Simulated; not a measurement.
## V_F (+1) in a 64-atom cell of BaSnF6 (R-3)

One charge state (+1) of a vacancy in BaSnF6 (R-3), run in a cell of 64 host atoms with 1 F taken out.

Method: plane-wave PAW DFT, PBEsol and LDA; relaxation and single points of a defect supercell at fixed charge in a uniform background.

### 1. The starting structure

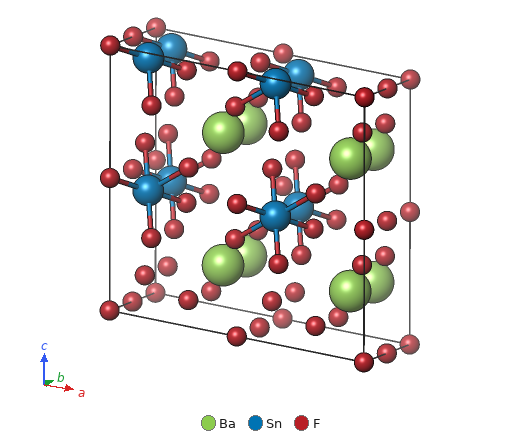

Start, viewed slightly off an axis; barium green, tin blue, fluorine red. Bonds to atoms that aren't drawn are left out. Some periodic images of atoms are drawn too.

The cell holds 63 atoms: 8 Ba, 8 Sn and 47 F. Its edges and angles: a = 9.874 Å, b = 9.874 Å, c = 9.874 Å, α = 97.5°, β = 97.5°, γ = 97.5°. It derives from BaSnF6 (space group R-3). Nearest the centre at fractional (0.629, 0.585, 0.284): Sn50 at 1.98 Å, F51 at 2.69 Å, F55 at 2.69 Å, Ba56 at 2.79 Å, F38 at 2.79 Å, F21 at 2.79 Å, F7 at 2.82 Å, Ba49 at 2.90 Å. The cell carries charge +1.

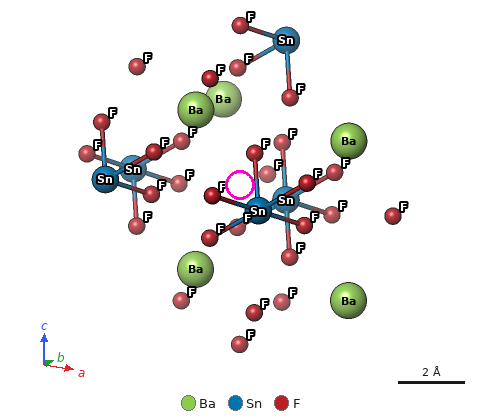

The atoms within 5 Å of the centre. A ring marks the centre wherever it is empty. Bonds to atoms that aren't drawn are left out.

Known beforehand: the electronic dielectric constant, (2.44, 2.44, 2.55), and the static one, (10.54, 10.54, 10.08), from a response run on this crystal (DFPT, PBEsol) at that run's own cell.

The cell's shortest repeat is 9.9 Å.

### 2. Relaxing the atoms, PBEsol

Each atom starts 0.05 Å or so off its site in a random direction. Forces are taken at one point at (¼, ¼, ¼). The cell holds 1 electron fewer than the neutral one, with a uniform background that keeps it neutral on the whole.

Contents of qp1.relax/input.yaml:

```yaml
crystal:
  lattice:
    - [7.42103056, 4.28453396, 4.90544126]
    - [-7.42103056, 4.28453396, 4.90544126]
    - [0.0, -8.56906801, 4.90544117]
  atoms:
    - { symbol: Ba, position: [0.0, 0.0, 0.0] }
    - { symbol: Sn, position: [0.25, 0.25, 0.25] }
    - { symbol: F, position: [0.12931009, 0.08510927, 0.28427489] }
    - { symbol: F, position: [0.28427489, 0.12931009, 0.08510927] }
    - { symbol: F, position: [0.41489073, 0.21572511, 0.37068991] }
    - { symbol: F, position: [0.21572511, 0.37068991, 0.41489073] }
    - { symbol: F, position: [0.37068991, 0.41489073, 0.21572511] }
    - { symbol: F, position: [0.08510927, 0.28427489, 0.12931009] }
    - { symbol: Ba, position: [0.0, 0.0, 0.5] }
    - { symbol: Sn, position: [0.25, 0.25, 0.75] }
    - { symbol: F, position: [0.12931009, 0.08510927, 0.78427489] }
    - { symbol: F, position: [0.28427489, 0.12931009, 0.58510927] }
    - { symbol: F, position: [0.41489073, 0.21572511, 0.87068991] }
    - { symbol: F, position: [0.21572511, 0.37068991, 0.91489073] }
    - { symbol: F, position: [0.37068991, 0.41489073, 0.71572511] }
    - { symbol: F, position: [0.08510927, 0.28427489, 0.62931009] }
    - { symbol: Ba, position: [0.0, 0.5, 0.0] }
    - { symbol: Sn, position: [0.25, 0.75, 0.25] }
    - { symbol: F, position: [0.12931009, 0.58510927, 0.28427489] }
    - { symbol: F, position: [0.28427489, 0.62931009, 0.08510927] }
    - { symbol: F, position: [0.41489073, 0.71572511, 0.37068991] }
    - { symbol: F, position: [0.21572511, 0.87068991, 0.41489073] }
    - { symbol: F, position: [0.37068991, 0.91489073, 0.21572511] }
    - { symbol: F, position: [0.08510927, 0.78427489, 0.12931009] }
    - { symbol: Ba, position: [0.0, 0.5, 0.5] }
    - { symbol: Sn, position: [0.25, 0.75, 0.75] }
    - { symbol: F, position: [0.12931009, 0.58510927, 0.78427489] }
    - { symbol: F, position: [0.28427489, 0.62931009, 0.58510927] }
    - { symbol: F, position: [0.41489073, 0.71572511, 0.87068991] }
    - { symbol: F, position: [0.21572511, 0.87068991, 0.91489073] }
    - { symbol: F, position: [0.37068991, 0.91489073, 0.71572511] }
    - { symbol: F, position: [0.08510927, 0.78427489, 0.62931009] }
    - { symbol: Ba, position: [0.5, 0.0, 0.0] }
    - { symbol: Sn, position: [0.75, 0.25, 0.25] }
    - { symbol: F, position: [0.62931009, 0.08510927, 0.28427489] }
    - { symbol: F, position: [0.78427489, 0.12931009, 0.08510927] }
    - { symbol: F, position: [0.91489073, 0.21572511, 0.37068991] }
    - { symbol: F, position: [0.71572511, 0.37068991, 0.41489073] }
    - { symbol: F, position: [0.87068991, 0.41489073, 0.21572511] }
    - { symbol: F, position: [0.58510927, 0.28427489, 0.12931009] }
    - { symbol: Ba, position: [0.5, 0.0, 0.5] }
    - { symbol: Sn, position: [0.75, 0.25, 0.75] }
    - { symbol: F, position: [0.62931009, 0.08510927, 0.78427489] }
    - { symbol: F, position: [0.78427489, 0.12931009, 0.58510927] }
    - { symbol: F, position: [0.91489073, 0.21572511, 0.87068991] }
    - { symbol: F, position: [0.71572511, 0.37068991, 0.91489073] }
    - { symbol: F, position: [0.87068991, 0.41489073, 0.71572511] }
    - { symbol: F, position: [0.58510927, 0.28427489, 0.62931009] }
    - { symbol: Ba, position: [0.5, 0.5, 0.0] }
    - { symbol: Sn, position: [0.75, 0.75, 0.25] }
    - { symbol: F, position: [0.78427489, 0.62931009, 0.08510927] }
    - { symbol: F, position: [0.91489073, 0.71572511, 0.37068991] }
    - { symbol: F, position: [0.71572511, 0.87068991, 0.41489073] }
    - { symbol: F, position: [0.87068991, 0.91489073, 0.21572511] }
    - { symbol: F, position: [0.58510927, 0.78427489, 0.12931009] }
    - { symbol: Ba, position: [0.5, 0.5, 0.5] }
    - { symbol: Sn, position: [0.75, 0.75, 0.75] }
    - { symbol: F, position: [0.62931009, 0.58510927, 0.78427489] }
    - { symbol: F, position: [0.78427489, 0.62931009, 0.58510927] }
    - { symbol: F, position: [0.91489073, 0.71572511, 0.87068991] }
    - { symbol: F, position: [0.71572511, 0.87068991, 0.91489073] }
    - { symbol: F, position: [0.87068991, 0.91489073, 0.71572511] }
    - { symbol: F, position: [0.58510927, 0.78427489, 0.62931009] }
  host:
    repeats: [2, 2, 2]
    atoms:
      - { symbol: Ba, position: [0.0, 0.0, 0.0] }
      - { symbol: Sn, position: [0.5, 0.5, 0.5] }
      # ... 6 more atoms of the perfect host
total_charge: 1
basis:
  ecutwfc: 420
  xc_grid: 2
hamiltonian:
  xc: pbesol
kpoints:
  mp_grid: { grid: [1, 1, 1], shift: [0.25, 0.25, 0.25] }
scf:
  occupations: { method: fixed }
  max_iter: 100
output:
  forces: true
  charged_corrections:
    epsilon: [2.44, 2.44, 2.55]
    static_epsilon: [10.54, 10.54, 10.08]
    defect_position: [0.62931, 0.585109, 0.284275]
relax:
  f_tol: 0.02
  max_steps: 80
  random_displacement: { amplitude: 0.05, seed: 8390 }
checkpoint:
  write: "../qp1.relax.run"
  compress: false
  write_wavefunctions: true
  write_every: 100000
```

Command:

```console
> dft run input.yaml --threads 4 --pin off --max-ram 7536MiB --backend cpu --events-out ev --progress --plain --runs-dir out
```

Numbers of over 12 decimals in the logs are rounded to 6 here.

The program printed:

```text
[... repeated set-up lines and file paths are left out, and long positions are rounded to six places ...]
Engine: dft, aarch64-unknown-linux-gnu
Pseudopotentials: kind: paw
Pseudopotential: Ba, paw, valence charge 10, recommended cutoff 420 eV (normal), Ba.paw
Pseudopotential: Sn, paw, valence charge 14, recommended cutoff 420 eV (normal), Sn.paw
Pseudopotential: F, paw, valence charge 7, recommended cutoff 420 eV (normal), F.paw
Functional definition: PBEsol
  exchange = pbesol_x
  correlation = pbesol_c
Crystal: 63 atoms, lattice volume = 935.830 Å³
Basis set: ecut = 420 eV, 18341 PW (Γ), exchange–correlation on 144×144×144 points (8 copies of the dense FFT grid, shifted against one another)
Bands: 323, of which v1, the nominal top of the filled ones, is band 260 counted from 1 (259 counted from 0)
Symmetry: 1 space group operations
k-points: 1
Non-local potential: Ba, projectors of the file, l = 0: 3, l = 1: 2, l = 2: 2, l = 3: 2
Non-local potential: Sn, projectors of the file, l = 0: 2, l = 1: 2, l = 2: 2, l = 3: 2
Non-local potential: F, projectors of the file, l = 0: 2, l = 1: 2, l = 2: 1
PAW form: soft (Blöchl's): semilocal exchange-correlation on the pseudo side does not see the compensation charge
PAW frozen core: Ba, regenerated for the run's functional, and the local potential with it (the file was generated under x = pbe(κ = 0.804, μ = 0.219515), c = pbe(β = 0.066725))
PAW frozen core: Sn, regenerated for the run's functional, and the local potential with it (the file was generated under x = pbe(κ = 0.804, μ = 0.219515), c = pbe(β = 0.066725))
PAW frozen core: F, regenerated for the run's functional, and the local potential with it (the file was generated under x = pbe(κ = 0.804, μ = 0.219515), c = pbe(β = 0.066725))
PAW one-centre angular grid: Ba, 194 points (default); XC on 64 Gauss nodes
PAW one-centre angular grid: Sn, 590 points (default); XC on 64 Gauss nodes
PAW one-centre angular grid: F, 110 points (default); XC on 64 Gauss nodes
Initial density: superposition of atomic densities (neutral atoms scaled as one to the charged cell's electrons: chi_scale 0, normalization atom), corrected by the library's trained network
Initial wavefunctions: pseudopotential atomic-orbital guess
Functional: x = pbesol(κ = 0.804, μ = 0.123457), c = pbesol(β = 0.046)
SCF iter   1: F=—  HF=-132187.698053 eV  |F-HF|=—  |Δ(HF+E_count)|=         —  Δρ=1.06e-2  dr2=1.41e0  ethr=1.77e-3  ⟨swp⟩=5.0  Hψ=1151  notcnv=0  defer=59
preconditioner: auto → Resta (q_TF=auto, 2.474 Å⁻¹)  ε∞=3.3  [insulator: Δε(μ)=3.380 eV  Ē_g=18.385 eV  n_scr=224 (ndim 8)  ℏωp=27.7 eV  f_vac=0.069  ε∞_Penn≈3.3]
SCF iter   2: F=—  HF=-132187.310664 eV  |F-HF|=—  |Δ(HF+E_count)|=   3.87e-1  Δρ=3.51e-3  dr2=3.36e-1  ethr=2.72e-4  ⟨swp⟩=3.0  Hψ=602  notcnv=0  defer=61
SCF iter   3: F=—  HF=-132187.212530 eV  |F-HF|=—  |Δ(HF+E_count)|=   9.81e-2  Δρ=2.09e-3  dr2=9.71e-2  ethr=6.45e-5  ⟨swp⟩=4.0  Hψ=484  notcnv=0  defer=61
SCF iter   4: F=—  HF=-132187.181246 eV  |F-HF|=—  |Δ(HF+E_count)|=   3.13e-2  Δρ=9.01e-4  dr2=7.78e-3  ethr=1.87e-5  ⟨swp⟩=4.0  Hψ=604  notcnv=0  defer=61
SCF iter   5: F=—  HF=-132187.182558 eV  |F-HF|=—  |Δ(HF+E_count)|=   1.31e-3  Δρ=6.05e-4  dr2=2.48e-3  ethr=1.50e-6  ⟨swp⟩=3.0  Hψ=657  notcnv=0  defer=61
SCF iter   6: F=—  HF=-132187.182646 eV  |F-HF|=—  |Δ(HF+E_count)|=   8.79e-5  Δρ=1.38e-4  dr2=1.67e-4  ethr=4.77e-7  ⟨swp⟩=2.0  Hψ=523  notcnv=0  defer=61
SCF iter   7: F=—  HF=-132187.182857 eV  |F-HF|=—  |Δ(HF+E_count)|=   2.11e-4  Δρ=6.05e-5  dr2=3.02e-5  ethr=3.21e-8  ⟨swp⟩=2.0  Hψ=522  notcnv=0  defer=61
SCF iter   8: F=—  HF=-132187.182888 eV  |F-HF|=—  |Δ(HF+E_count)|=   3.10e-5  Δρ=4.27e-5  dr2=1.22e-5  ethr=1.92e-9  ⟨swp⟩=5.0  Hψ=1137  notcnv=0
SCF iter   9: F=-132187.182895 eV  HF=-132187.182893 eV  |F-HF|=1.53e-6  |Δ(HF+E_count)|=   5.07e-6  Δρ=1.07e-5  dr2=1.13e-6  ethr=1.92e-9  ⟨swp⟩=5.0  Hψ=1033  notcnv=0
SCF 1 converged in 9 iterations: F = -132187.182895 eV  dr2 = 1.13e-6
  greatest PAW one-centre occupation: 0.998 electrons in one spin orbital (limit 2), on the Sn atom at site 1 (counted from 0), in its partial waves of l = 2
relax step   1: F+E_penalty+E_count = -132187.18289479 eV  Δ(F+E_penalty+E_count) = +0.000e0 eV  max|allowed force component| = 3.108e0 eV/Å  Δτ_max = 0.0000 Å  (9 SCF iters, dr2 threshold 1.00e-5 eV, accepted)
[... the SCF cycles and remarks between the steps are left out from here to the last step ...]
relax step   2: F+E_penalty+E_count = -132188.49953834 eV  Δ(F+E_penalty+E_count) = -1.317e0 eV  max|allowed force component| = 1.035e0 eV/Å  Δτ_max = 0.1950 Å  (7 SCF iters, dr2 threshold 1.00e-4 eV, accepted)
relax step   3: F+E_penalty+E_count = -132188.93275512 eV  Δ(F+E_penalty+E_count) = -4.332e-1 eV  max|allowed force component| = 2.708e-1 eV/Å  Δτ_max = 0.2000 Å  (7 SCF iters, dr2 threshold 6.70e-5 eV, accepted)
relax step   4: F+E_penalty+E_count = -132188.94269668 eV  Δ(F+E_penalty+E_count) = -9.942e-3 eV  max|allowed force component| = 1.963e-1 eV/Å  Δτ_max = 0.0930 Å  (7 SCF iters, dr2 threshold 5.02e-6 eV, accepted)
relax step   5: F+E_penalty+E_count = -132188.97707741 eV  Δ(F+E_penalty+E_count) = -3.438e-2 eV  max|allowed force component| = 2.553e-2 eV/Å  Δτ_max = 0.0540 Å  (7 SCF iters, dr2 threshold 2.64e-6 eV, accepted)
SCF iter   1: F=—  HF=-132188.979490 eV  |F-HF|=—  |Δ(HF+E_count)|=         —  Δρ=1.57e-3  dr2=7.25e-3  ethr=2.69e-5  ⟨swp⟩=6.0  Hψ=837  notcnv=0  defer=61
SCF iter   2: F=—  HF=-132188.977667 eV  |F-HF|=—  |Δ(HF+E_count)|=   1.82e-3  Δρ=7.13e-4  dr2=1.36e-3  ethr=1.39e-6  ⟨swp⟩=2.0  Hψ=600  notcnv=0  defer=61
SCF iter   3: F=—  HF=-132188.977501 eV  |F-HF|=—  |Δ(HF+E_count)|=   1.66e-4  Δρ=1.59e-4  dr2=1.32e-4  ethr=2.62e-7  ⟨swp⟩=2.0  Hψ=522  notcnv=0  defer=55
SCF iter   4: F=—  HF=-132188.977531 eV  |F-HF|=—  |Δ(HF+E_count)|=   3.00e-5  Δρ=6.15e-5  dr2=2.23e-5  ethr=2.53e-8  ⟨swp⟩=2.0  Hψ=521  notcnv=0  defer=54
SCF iter   5: F=—  HF=-132188.977911 eV  |F-HF|=—  |Δ(HF+E_count)|=   3.80e-4  Δρ=1.78e-5  dr2=2.93e-6  ethr=4.28e-9  ⟨swp⟩=2.0  Hψ=483  notcnv=0  defer=54
SCF iter   6: F=—  HF=-132188.977912 eV  |F-HF|=—  |Δ(HF+E_count)|=   6.53e-7  Δρ=9.71e-6  dr2=6.26e-7  ethr=5.64e-10  ⟨swp⟩=2.0  Hψ=519  notcnv=0  defer=54
SCF iter   7: F=-132188.977912 eV  HF=-132188.977912 eV  |F-HF|=5.93e-8  |Δ(HF+E_count)|=   2.98e-8  Δρ=2.77e-6  dr2=5.10e-8  ethr=1.92e-11  ⟨swp⟩=4.0  Hψ=1360  notcnv=0
SCF 6 converged in 7 iterations: F = -132188.977912 eV  dr2 = 5.10e-8
relax step   6: F+E_penalty+E_count = -132188.97791210 eV  Δ(F+E_penalty+E_count) = -8.347e-4 eV  max|allowed force component| = 1.578e-2 eV/Å  Δτ_max = 0.0359 Å  (7 SCF iters, accepted)
NSCF: frozen V_eff on 1 k-points
the band table was solved once a step of the walk had ended and its energy, with any forces and stress, was formed, with the checks that follow a solve (1459 applications of the Hamiltonian). They found nothing against the state; [...]
SCF converged after 7 iterations
Free energy (F): -132188.977912 eV
Harris-Foulkes:  -132188.977912 eV  (|F-HF|=5.93e-8)
Internal energy: -132188.977912 eV  (E = F + TS)
E sigma→0 (E₀):  -132188.977912 eV
Fermi energy:    3.272035 eV
--- Per-component energies (eV) ---
  E_band       = -2828.513829
  E_kinetic    = 12534.191487
  E_local      = -40188.874998  (includes V_loc(G=0)·N_el)
  E_nonlocal   = 3712.412731
  E_hartree    = 17040.630739
  E_xc         = -8025.689897
  E_vxc        = -6583.321371  (∫ρ·V_xc dr)
  E_paw        = -82846.967207  (= ΣΔE_a)
  E_vpaw       = -6384.280047  (= ΣTr[D̂ρ^β])
  E_aug_tail   = 0.095172  (compensation charges beyond the density's cutoff)
  E_ewald      = -34420.260927
  E_core_change = 5.484987  (= ΣΔE_core)
  E_smearing   = -0.000000  (= −TS)
  E_closure    = 0.000000  (closes the sum)
  E_deformation_potential = 14.298070  (in the stress; not in F)
  Σ components = -132188.977912   (vs F -132188.977912, Δ=0.00e0)
--- Forces (eV/Å), atoms counted from 1 ---
  atom   1  Ba    -0.00082498    -0.00207959     0.00079374
  atom   2  Sn    -0.00203714     0.00111100     0.00229869
  [... 4 atoms left out ...]
  atom   7  F      0.00045263    -0.00049356     0.00006955
  [... 13 atoms left out ...]
  atom  21  F      0.00041619     0.00145584     0.00023502
  [... 16 atoms left out ...]
  atom  38  F      0.00244938    -0.00123654    -0.00165938
  [... 10 atoms left out ...]
  atom  49  Ba     0.00165023     0.00130713     0.00016675
  atom  50  Sn    -0.00551908     0.01104143    -0.01578395
  atom  51  F      0.00249693     0.00323757     0.00157144
  atom  52  F     -0.00122838     0.00177972    -0.00081247
  atom  53  F     -0.00284530    -0.00039601     0.00452329
  [... 1 atom left out ...]
  atom  55  F      0.00077424     0.00378514     0.00017554
  atom  56  Ba    -0.00235085     0.00054286     0.00182504
  [... 7 atoms left out ...]
  max |Σ_I F_I| component: 5.07e-5 eV/Å
--- Charged-cell corrections in eV (Makov–Payne, q = +1.000 e, ε = [10.540, 10.540, 10.080]) ---
  F (periodic)     = -132188.977912  (uncorrected; the corrections below are reported, never added to it)
  E_corr1          = +0.201651  (monopole, q²α_M/2ε̄L, of the cell on which ε is isotropic)
  F Makov-Payne    = -132188.776261  (F + E_corr1; no measured alignment; for a localised charge, not one spread in a band: unchecked)
  no potential alignment in this run, which stands beside a crystal: run the host's input off dft write-host-input, and read the two finished runs by dft place-levels (neither reads a slab, a wire or a sheet, whose cell leaves a vacuum)
--- Band table (eV) ---
  k-point 0: bands = ["-19.7683", "-19.6815", "-19.6342", "-19.6127", [... 315 left out ...] "14.6730", "14.7618", "14.7951", "14.9481"]
--- Relaxed structure (6 steps of the walk, 6 accepted, 0 SCFs on fresh bases) ---
  F+E_penalty+E_count = -132188.97791210 eV   max|allowed force component| = 1.578e-2 eV/Å
  atoms:
    - { symbol: Ba, position: [0.007821, 0.007995, -0.003515] }
    - { symbol: Sn, position: [0.254992, 0.253424, 0.251836] }
    [... 4 atoms left out ...]
    - { symbol: F, position: [0.379374, 0.418325, 0.219937] }
    [... 13 atoms left out ...]
    - { symbol: F, position: [0.419357, 0.705766, 0.363924] }
    [... 16 atoms left out ...]
    - { symbol: F, position: [0.704226, 0.389231, 0.395328] }
    [... 10 atoms left out ...]
    - { symbol: Ba, position: [0.489990, 0.494165, -0.012885] }
    - { symbol: Sn, position: [0.761533, 0.770600, 0.239022] }
    - { symbol: F, position: [0.764919, 0.612240, 0.101131] }
    - { symbol: F, position: [0.908388, 0.715740, 0.362318] }
    - { symbol: F, position: [0.712043, 0.863124, 0.408126] }
    [... 1 atom left out ...]
    - { symbol: F, position: [0.574889, 0.761457, 0.144055] }
    - { symbol: Ba, position: [0.493451, 0.497389, 0.511895] }
    [... 7 atoms left out ...]
```

Wall time 91 s (4 threads of Arm Neoverse V2, shared host); peak memory 2 GiB; 5.8 min of CPU time.

The steps of the relaxation:

```
step  energy less that of the first step (eV)  largest force component (eV/Å)
   1                                   0.0000                          3.1082
   2                                  -1.3166                          1.0353
   3                                  -1.7499                          0.2708
   4                                  -1.7598                          0.1963
   5                                  -1.7942                          0.0255
   6                                  -1.7950                          0.0158
```

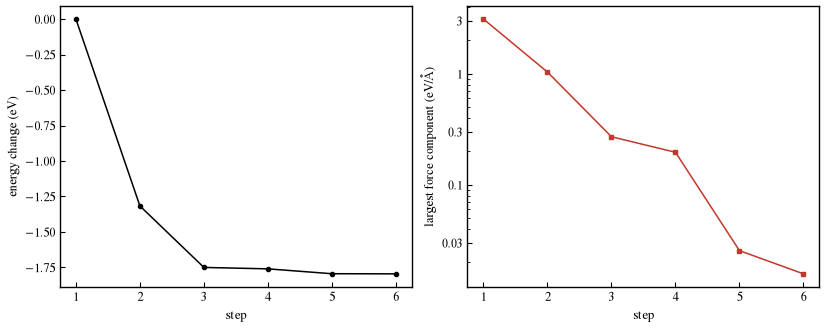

Energy and largest force along the relaxation.

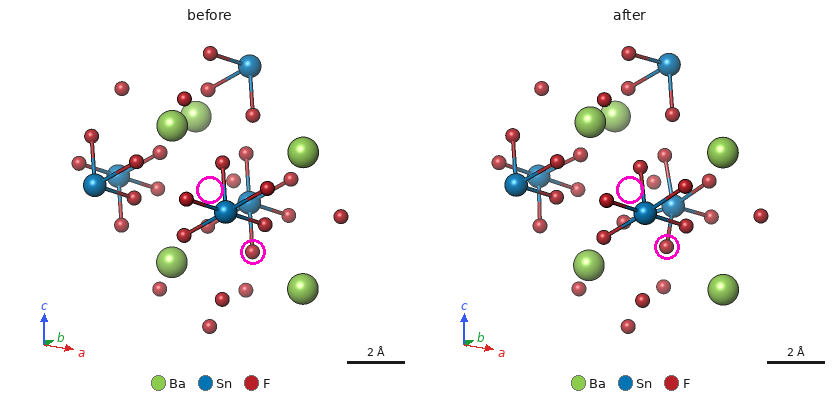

Before and after: the atoms that start within 5 Å of the centre. F51, which moves most, is ringed if it is among them. A ring with no atom in it marks the empty centre. Bonds to atoms that aren't drawn are left out.

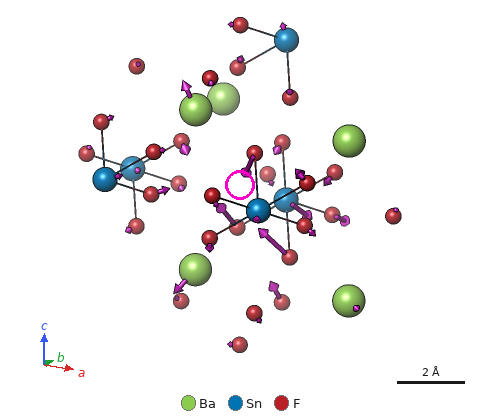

Displacements in the relaxation from the typed sites near the centre, exaggerated, the mean shift taken out; the longest in the cell stands for 0.31 Å. A ring marks the centre wherever it is empty. Bonds to atoms that aren't drawn are left out.

The atoms that moved most (Å, from the sites as typed, ahead of the random displacement, the mean shift of all atoms taken out):

```
atom      dx      dy      dz  length
 F51  -0.009  -0.296  -0.094   0.310
 F55   0.101  -0.270  -0.083   0.300
 F38  -0.215   0.196  -0.055   0.296
Sn50  -0.060   0.230   0.110   0.261
 F54  -0.077   0.152   0.105   0.200
 F61   0.034  -0.173  -0.016   0.177
Ba56  -0.022  -0.143   0.020   0.146
Ba49  -0.023   0.040  -0.135   0.142
```

The largest force component ends at 0.0158 eV/Å, within the tolerance of 0.02 eV/Å. The energy fell by 1.80 eV, counted from the randomly displaced start.

The atoms nearest to the centre after the run:

```
atom  distance (Å)
Sn50         2.236
 F51         2.407
 F55         2.432
 F38         2.490
 F21         2.675
  F7         2.734
 F53         2.826
 F52         2.849
```

(Continued in part 2 of 2.)

[Logs are printed without paths, hosts, clocks, repeated set-up lines and the standing remarks that a program may print on its own settings, such as how far it seeks lower states.]

[Hosts, paths, dates, database ids (printed as entryN), source tags and the programs' standing remarks are cut or masked in the printed files.]

[A defect's name tells the site on which it was built; relaxed atoms can leave that site.]

[For some hosts the program warned that the k-mesh of the response run may be too coarse for force constants and the static dielectric constant; such warnings are not shown here.]
